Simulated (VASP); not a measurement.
# FeSb: structure and properties in VASP, part 6 of 8

Wanted: the relaxed cell of FeSb and its properties. The start is a cell from a database of measured crystal structures.

VASP 6.6.1; PBEsol, DFT+U (Fe d 5 eV), spin-polarised from a ferromagnetic start; plane waves and PAW (Fe, Sb).

Still holding for the runs below: The magnetic state follows from one typed start and may not be the lowest. A U on the itinerant d states of such a compound is hard to justify; it moves the bands at the Fermi level and favours large moments.

So far, moment of the cell, from the last line of the log (μB): step 2 (full relaxation (PBEsol + U)) 6.30; step 3 (k-mesh 7×7×5) 6.32. The relaxed cell has a = 4.236, c = 5.403 Å (conventional setting).

The database entry behind the starting cell differs from later determinations by our own check (0.1 to 0.3 % short, probably kX units), so it need not match the best structure at ambient conditions.

### Step 6. Total and projected DOS (PBEsol + U)

Here the states are counted by energy and projected on the atoms. The mesh is finer than in the run before.

Input file INCAR:

```
SYSTEM = FeSb
PREC = Accurate
ENCUT = 400
EDIFF = 1E-06
NELM = 100
ISMEAR = -5
SIGMA = 0.05
LREAL = .FALSE.
ALGO = Normal
GGA = PS
NBANDS = 29
ISPIN = 2
MAGMOM = 3.347 3.347 -0.129 -0.129
LDAU = .TRUE.
LDAUTYPE = 2
LDAUL = 2 -1
LDAUU = 5 0
LDAUJ = 0 0
LDAUPRINT = 1
LASPH = .TRUE.
LMAXMIX = 4
LORBIT = 11
LWAVE = .FALSE.
LCHARG = .FALSE.
KPAR = 4
NEDOS = 2001
```

Input file POSCAR:

```
FeSb
1.0
    4.2356207301      0.0000000000      0.0000000000
   -2.1178103651      3.6681551531      0.0000000000
    0.0000000000      0.0000000000      5.4033270623
Fe Sb
2 2
Direct
    0.0000000000      0.0000000000      0.0000000000
    0.0000000000      0.0000000000      0.5000000000
    0.3333333333      0.6666666667      0.2500000000
    0.6666666667      0.3333333333      0.7500000000
```

Input file KPOINTS:

```
Automatic mesh
0
Gamma
11 11 7
0 0 0
```

Potentials, in the order of the species: Fe and Sb (PBE family, release 64).

The run is started by

```sh
$ mpirun -np 4 vasp_std
```

The program printed:

```text
[... set-up lines as in an earlier step ...]
 entering main loop
       N       E                     dE             d eps       ncg     rms          rms(c)
DAV:   1     0.139525325249E+03    0.13953E+03   -0.83073E+03  7464   0.680E+02
DAV:   2    -0.119713144401E+02   -0.15150E+03   -0.13923E+03  7694   0.180E+02
DAV:   3    -0.212077694854E+02   -0.92365E+01   -0.89614E+01  9143   0.568E+01
DAV:   4    -0.213824755163E+02   -0.17471E+00   -0.17442E+00  8679   0.758E+00
DAV:   5    -0.213873290129E+02   -0.48535E-02   -0.48553E-02  8891   0.134E+00    0.195E+01
DAV:   6    -0.215027761217E+02   -0.11545E+00   -0.25690E+01  8806   0.867E+01    0.289E+01
DAV:   7    -0.191555207471E+02    0.23473E+01   -0.93461E+00  8944   0.464E+01    0.720E+00
DAV:   8    -0.194573949463E+02   -0.30187E+00   -0.11309E+00 10571   0.613E+00    0.359E+00
DAV:   9    -0.197419715954E+02   -0.28458E+00   -0.78509E-01 10925   0.507E+00    0.213E+00
DAV:  10    -0.198828815517E+02   -0.14091E+00   -0.14860E-01  9643   0.290E+00    0.129E+00
DAV:  11    -0.199651900449E+02   -0.82308E-01   -0.13755E-01  9531   0.367E+00    0.661E-01
DAV:  12    -0.199741776132E+02   -0.89876E-02   -0.14580E-02  9614   0.136E+00    0.369E-01
DAV:  13    -0.199782769208E+02   -0.40993E-02   -0.33783E-03  9577   0.729E-01    0.123E-01
DAV:  14    -0.199788392076E+02   -0.56229E-03   -0.82061E-04 10391   0.230E-01    0.547E-02
DAV:  15    -0.199789492038E+02   -0.11000E-03   -0.14648E-04 10467   0.108E-01    0.366E-02
DAV:  16    -0.199789501075E+02   -0.90368E-06   -0.25704E-05 10277   0.470E-02    0.142E-02
DAV:  17    -0.199789525661E+02   -0.24586E-05   -0.63814E-06  9618   0.228E-02    0.529E-03
DAV:  18    -0.199789522985E+02    0.26765E-06   -0.73619E-07  4942   0.729E-03
   1 F= -.19978952E+02 E0= -.19978952E+02  d E =0.000000E+00  mag=     6.2719
 -----------------------------------------------------------------------------
|                                                                             |
|           W    W    AA    RRRRR   N    N  II  N    N   GGGG   !!!           |
|           W    W   A  A   R    R  NN   N  II  NN   N  G    G  !!!           |
|           W    W  A    A  R    R  N N  N  II  N N  N  G       !!!           |
|           W WW W  AAAAAA  RRRRR   N  N N  II  N  N N  G  GGG   !            |
|           WW  WW  A    A  R   R   N   NN  II  N   NN  G    G                |
|           W    W  A    A  R    R  N    N  II  N    N   GGGG   !!!           |
|                                                                             |
|     Tetrahedron method does not include variations of the Fermi             |
|     occupations, so forces and stress will be inaccurate. We suggest        |
|     using a different smearing scheme ISMEAR = 1 or 2 for metals in         |
|     relaxations.                                                            |
|                                                                             |
 -----------------------------------------------------------------------------
```

Elapsed: 4 min, on 4 MPI ranks of AMD EPYC 7R43, shared host; peak memory 1.1 GiB.

OUTCAR, selected parts (step 6):

```text
   k-points           NKPTS =     64   k-points in BZ     NKDIM =     64   number of bands    NBANDS=     29

   NELECT =      26.0000    total number of electrons

atom =   1  type =  1  l = 2

 onsite density matrix

spin component  1

  0.9483  0.0000  0.0000  0.0026  0.0000
  0.0000  0.9466  0.0000 -0.0000  0.0026
  0.0000  0.0000  0.9329  0.0000  0.0000
  0.0026 -0.0000  0.0000  0.9466 -0.0000
  0.0000  0.0026  0.0000 -0.0000  0.9483

spin component  2

  0.1544 -0.0000  0.0000 -0.1039 -0.0000
 -0.0000  0.1154 -0.0000 -0.0000 -0.1039
  0.0000 -0.0000  0.8997 -0.0000  0.0000
 -0.1039 -0.0000 -0.0000  0.1154  0.0000
 -0.0000 -0.1039  0.0000  0.0000  0.1544

 occupancies and eigenvectors

  o =  0.0292  v =  0.0000  0.0000  0.0000  0.0000  0.0000 -0.5710 -0.3446  0.0000 -0.6881 -0.2859      0.0000  0.0000  0.0000  0.0000  0.0000  0.0000  0.0000  0.0000  0.0000  0.0000
  o =  0.0292  v =  0.0000  0.0000  0.0000  0.0000  0.0000 -0.2859  0.6881 -0.0000 -0.3446  0.5710      0.0000  0.0000  0.0000  0.0000  0.0000  0.0000  0.0000  0.0000  0.0000  0.0000
  o =  0.2406  v =  0.0000  0.0000  0.0000  0.0000  0.0000 -0.6881  0.2859  0.0000  0.5710 -0.3445      0.0000  0.0000  0.0000  0.0000  0.0000  0.0000  0.0000  0.0000  0.0000  0.0000
  o =  0.2406  v =  0.0000  0.0000  0.0000  0.0000  0.0000 -0.3445 -0.5710 -0.0000  0.2859  0.6881      0.0000  0.0000  0.0000  0.0000  0.0000  0.0000  0.0000  0.0000  0.0000  0.0000
  o =  0.8997  v =  0.0000  0.0000  0.0000  0.0000  0.0000  0.0000 -0.0000  1.0000 -0.0000  0.0000      0.0000  0.0000  0.0000  0.0000  0.0000  0.0000  0.0000  0.0000  0.0000  0.0000
  o =  0.9329  v = -0.0000  0.0000  1.0000  0.0000 -0.0000  0.0000  0.0000  0.0000  0.0000  0.0000      0.0000  0.0000  0.0000  0.0000  0.0000  0.0000  0.0000  0.0000  0.0000  0.0000
  o =  0.9447  v = -0.5286  0.3611 -0.0000  0.7212 -0.2647  0.0000  0.0000  0.0000  0.0000  0.0000      0.0000  0.0000  0.0000  0.0000  0.0000  0.0000  0.0000  0.0000  0.0000  0.0000
  o =  0.9447  v = -0.2647 -0.7212  0.0000  0.3611  0.5286  0.0000  0.0000  0.0000  0.0000  0.0000      0.0000  0.0000  0.0000  0.0000  0.0000  0.0000  0.0000  0.0000  0.0000  0.0000
  o =  0.9502  v =  0.7212  0.2647  0.0000  0.5286  0.3611  0.0000  0.0000  0.0000  0.0000  0.0000      0.0000  0.0000  0.0000  0.0000  0.0000  0.0000  0.0000  0.0000  0.0000  0.0000
  o =  0.9502  v =  0.3611 -0.5286 -0.0000  0.2647 -0.7212  0.0000  0.0000  0.0000  0.0000  0.0000      0.0000  0.0000  0.0000  0.0000  0.0000  0.0000  0.0000  0.0000  0.0000  0.0000

atom =   2  type =  1  l = 2

 onsite density matrix

spin component  1

  0.9483 -0.0000  0.0000 -0.0026  0.0000
 -0.0000  0.9466 -0.0000 -0.0000 -0.0026
  0.0000 -0.0000  0.9329 -0.0000  0.0000
 -0.0026 -0.0000 -0.0000  0.9466  0.0000
  0.0000 -0.0026  0.0000  0.0000  0.9483

spin component  2

  0.1544  0.0000  0.0000  0.1039 -0.0000
  0.0000  0.1154  0.0000 -0.0000  0.1039
  0.0000  0.0000  0.8997  0.0000  0.0000
  0.1039 -0.0000  0.0000  0.1154 -0.0000
 -0.0000  0.1039  0.0000 -0.0000  0.1544

 occupancies and eigenvectors

  o =  0.0292  v =  0.0000  0.0000  0.0000  0.0000  0.0000 -0.5711  0.3442  0.0000  0.6883 -0.2856      0.0000  0.0000  0.0000  0.0000  0.0000  0.0000  0.0000  0.0000  0.0000  0.0000
  o =  0.0292  v =  0.0000  0.0000  0.0000  0.0000  0.0000 -0.2856 -0.6883 -0.0000  0.3442  0.5711      0.0000  0.0000  0.0000  0.0000  0.0000  0.0000  0.0000  0.0000  0.0000  0.0000
  o =  0.2406  v =  0.0000  0.0000  0.0000  0.0000  0.0000 -0.6881 -0.2859  0.0000 -0.5710 -0.3446      0.0000  0.0000  0.0000  0.0000  0.0000  0.0000  0.0000  0.0000  0.0000  0.0000
  o =  0.2406  v =  0.0000  0.0000  0.0000  0.0000  0.0000 -0.3446  0.5710 -0.0000 -0.2859  0.6881      0.0000  0.0000  0.0000  0.0000  0.0000  0.0000  0.0000  0.0000  0.0000  0.0000
  o =  0.8997  v =  0.0000  0.0000  0.0000  0.0000  0.0000  0.0000  0.0000  1.0000  0.0000  0.0000      0.0000  0.0000  0.0000  0.0000  0.0000  0.0000  0.0000  0.0000  0.0000  0.0000
  o =  0.9329  v = -0.0000 -0.0000  1.0000 -0.0000 -0.0000  0.0000  0.0000  0.0000  0.0000  0.0000      0.0000  0.0000  0.0000  0.0000  0.0000  0.0000  0.0000  0.0000  0.0000  0.0000
  o =  0.9447  v = -0.5286 -0.3611 -0.0000 -0.7212 -0.2647  0.0000  0.0000  0.0000  0.0000  0.0000      0.0000  0.0000  0.0000  0.0000  0.0000  0.0000  0.0000  0.0000  0.0000  0.0000
  o =  0.9447  v = -0.2647  0.7212  0.0000 -0.3611  0.5286  0.0000  0.0000  0.0000  0.0000  0.0000      0.0000  0.0000  0.0000  0.0000  0.0000  0.0000  0.0000  0.0000  0.0000  0.0000
  o =  0.9502  v =  0.7212 -0.2647  0.0000 -0.5286  0.3611  0.0000  0.0000  0.0000  0.0000  0.0000      0.0000  0.0000  0.0000  0.0000  0.0000  0.0000  0.0000  0.0000  0.0000  0.0000
  o =  0.9502  v =  0.3611  0.5286 -0.0000 -0.2647 -0.7212  0.0000  0.0000  0.0000  0.0000  0.0000      0.0000  0.0000  0.0000  0.0000  0.0000  0.0000  0.0000  0.0000  0.0000  0.0000

 E-fermi :   6.9100

 spin component 1
 k-point     1 :       0.0000    0.0000    0.0000
  band No.  band energies     occupation
    ...
     11       1.7948      1.00000
     12       1.7948      1.00000
     13       4.5267      1.00000
     14       6.8702      0.99141
     15       6.8702      0.98609
     16       7.5305      0.00000
     17       7.5305      0.00000
     18       9.2124      0.00000
     19       9.9390      0.00000
     20      10.0292      0.00000
    ...

 k-point     2 :       0.0909    0.0000    0.0000
  band No.  band energies     occupation
    ...
     11       1.7903      1.00000
     12       1.7948      1.00000
     13       4.5140      1.00000
     14       5.8577      1.00161
     15       6.3025      1.00289
     16       7.3410     -0.00350
     17       8.0552      0.00000
     18       9.7432      0.00000
     19       9.9000      0.00000
     20      10.6944      0.00000
    ...

  Total       -0.0446093     -0.0446093     -0.0771623      0.0000000      0.0000000      0.0000000
  in kB       -0.8513531     -0.8513531     -1.4726160      0.0000000      0.0000000      0.0000000
  external PRESSURE =      -1.0584407 kB  Pullay stress =       0.0000000 kB

 POSITION                                       TOTAL-FORCE (eV/Angst)
 -----------------------------------------------------------------------------------
      0.00000      0.00000      0.00000        -0.000000      0.000000     -0.000000
      0.00000      0.00000      2.70166        -0.000000      0.000000     -0.000000
     -0.00000      2.44544      1.35083        -0.000000      0.000000     -0.000000
      2.11781      1.22272      4.05250         0.000000     -0.000000      0.000000
 -----------------------------------------------------------------------------------
    total drift:                               -0.000000      0.000000      0.000000

  FREE ENERGIE OF THE ION-ELECTRON SYSTEM (eV)
  ---------------------------------------------------
  free  energy   TOTEN  =       -19.9789522985 eV

  energy  without entropy=      -19.9789522985  energy(sigma->0) =      -19.97895230

 magnetization (x)
# of ion       s       p       d       tot
------------------------------------------
    1        0.033   0.024   3.279   3.337
    2        0.033   0.024   3.279   3.337
    3        0.021  -0.155   0.000  -0.134
    4        0.021  -0.155   0.000  -0.134
--------------------------------------------------
tot          0.108  -0.263   6.560   6.406

[... 7 parts as in an earlier step ...]

[... 14 further parts left out ...]
```

With tetrahedra the forces and stress of a metal are not exact derivatives of the energy.

Numbers from this step:

```
irreducible k-points                              : 64
free energy (TOTEN)                               : -19.98 eV
Fermi energy                                      : 6.91 eV
pressure                                          : -0.1058 GPa
moment of the cell, from the last line of the log : 6.272 μB
DOS at the Fermi level                            : 1.174 states/eV/cell
```

The density of states has structure finer than the step of the table below, so its rows give means over 1 eV, whole bins alone (the curve runs from -12.0 to 4.58 eV). Peaks (eV: height): total down 0.9: 7.01, 1.0: 10.8, 2.2: 7.54, 2.9: 8.92; total up -6.5: 10.3, -6.2: 9.97, -6.1: 12.4, -6.0: 12.2; Fe d up -6.2: 8.77, -6.1: 11.1, -6.0: 11.0, -5.2: 9.30; Fe d down 0.9: 5.59, 1.0: 8.75, 2.2: 5.55, 2.9: 7.63; Sb p down -2.6: 0.593, -1.7: 0.383, -0.8: 0.421, 2.2: 0.421.

States under -12.0 eV and over 4.6 eV are left out. The density of states by energy, zero at the Fermi level; means over each step; values in states/eV/cell:

| energy (eV) | total down | total up | Fe d up | Fe d down | Sb p down | Sb s up | Sb s down |
| --- | --- | --- | --- | --- | --- | --- | --- |
| -11 | 0.336 | 0.334 | 0.00243 | 6.3e-4 | 0.00281 | 0.143 | 0.150 |
| -10 | 0.733 | 0.879 | 0.0457 | 0.00612 | 0.00663 | 0.418 | 0.368 |
| -9 | 0.863 | 0.744 | 0.100 | 0.0218 | 0.00560 | 0.363 | 0.482 |
| -8 | 0.0228 | 0.00847 | 5.3e-4 | 3.3e-4 | 6.4e-5 | 0.00460 | 0.0136 |
| -7 | 0 | 0.686 | 0.480 | 0 | 0 | 0.00236 | 0 |
| -6 | 0.0739 | 6.26 | 5.31 | 0.00426 | 0.0135 | 0.0216 | 0.00159 |
| -5 | 0.968 | 3.25 | 2.64 | 0.0754 | 0.199 | 0.0496 | 0.0282 |
| -4 | 1.000 | 1.04 | 0.527 | 0.255 | 0.175 | 0.0339 | 0.0285 |
| -3 | 2.29 | 0.946 | 0.192 | 1.00 | 0.354 | 0.0343 | 0.0196 |
| -2 | 1.55 | 1.00 | 0.191 | 0.544 | 0.324 | 0.0402 | 0.0112 |
| -1 | 1.62 | 0.813 | 0.106 | 0.786 | 0.284 | 0.0364 | 0.00855 |
| 0 | 0.516 | 0.877 | 0.110 | 0.245 | 0.0759 | 0.0329 | 0.00693 |
| 1 | 3.09 | 0.777 | 0.0978 | 2.30 | 0.0499 | 0.0257 | 0.0169 |
| 2 | 2.41 | 0.589 | 0.0697 | 1.70 | 0.117 | 0.0107 | 0.0826 |
| 3 | 2.57 | 0.619 | 0.0544 | 1.80 | 0.213 | 0.0177 | 0.0337 |
| 4 | 0.761 | 1.18 | 0.0795 | 0.223 | 0.0947 | 0.0404 | 0.0254 |

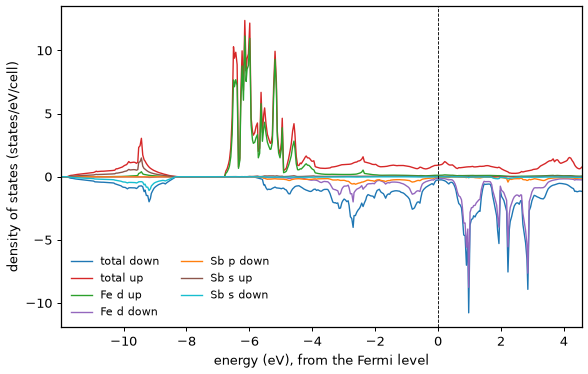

Density of states, plotted against energy. Down spins are drawn negative.

The finer mesh and the other smearing move the Fermi level by +0.11 eV from the 7×7×5 run, one measure of the sampling error in the zero of the bands above.

(Continued in part 7 of 8.)

[Lines on the potential files, build, host, timing and source positions are cut from VASP's logs without a mark.]

[Logs are printed without paths, hosts, clocks, repeated set-up lines and the standing remarks that a program may print on its own settings, such as how far it seeks lower states.]

[Hosts, paths, dates, database ids (printed as entryN), source tags and the programs' standing remarks are cut or masked in the printed files.]

[A measured line is paired with the nearest computed mode of its activity, which favours agreement.]

[In band tables of VASP the shares of atoms and orbitals are scaled to a sum of 1 inside the atoms' spheres.]
